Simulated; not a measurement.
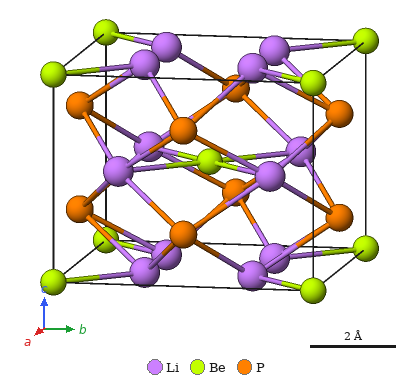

Shown here is a ball-and-stick view of the crystal, taken slightly off an axis. The frame is the conventional unit cell; atoms at its boundary are shown with their periodic copies. Cell: a = 6.28 Å, b = 6.28 Å, c = 4.99 Å, α = 90.00°, β = 90.00°, γ = 90.00°.

Provenance: a structure type filled with these elements by a generator (whether the compound takes this form wasn't checked). Earlier steps of the study may have refined or changed the cell and positions. A calculation with the program used it as input.

> What is this?

Its composition is Li$_{4}$BeP$_{2}$. Space group I4/mmm (No. 139), lattice body-centred tetragonal. It has 14 atoms to the cell (8 Li, 2 Be, 4 P). Around each Li lie four P and one Be (about 2.6 Å to P, 2.6 Å to Be). Each Be atom has four Li in a square planar arrangement at about 2.6 Å around it. The bonds build a three-dimensional framework.

The numbers come from DFT PBE, scalar-relativistic, plane waves, PAW, using plane waves up to 420 eV, k-points about 0.16 Å⁻¹ apart, Gaussian smearing of 0.1 eV, no spin polarisation.

> Metal or not?

A metal: bands cross the Fermi level.

> What are the atomic charges by Bader's partition?

Li +0.83 e; Be -0.48 e; P -1.42 e.

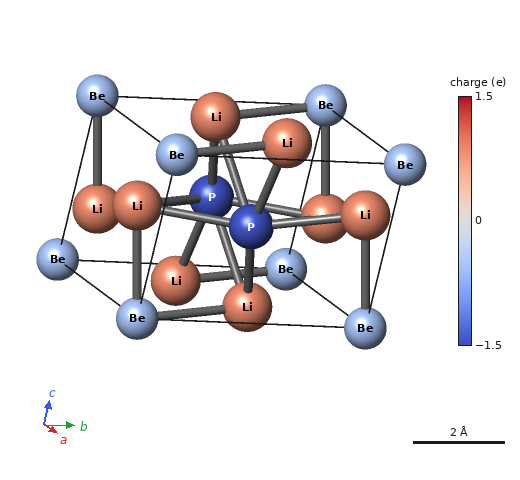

The atoms coloured by those charges. The run's cell of 7 atoms is drawn in a reduced setting, so axes and origin can differ from the first picture.

> Is the structure in equilibrium?

Yes. All forces vanish to within 0.01 eV/Å. The pressure is 0.0 GPa, close to zero.

Time and hardware: the PBE single point behind this (7 atoms in its input) took 70 s of wall time on one thread of Intel Xeon Platinum 8375C (Ice Lake), with a peak memory of 0.62 GiB. Launch command: `dft run input.yaml --threads 1 --pin off --max-ram 2048MiB --backend cpu --events-out ev --progress --plain --runs-dir out`. The host was shared, and the program was a development build.
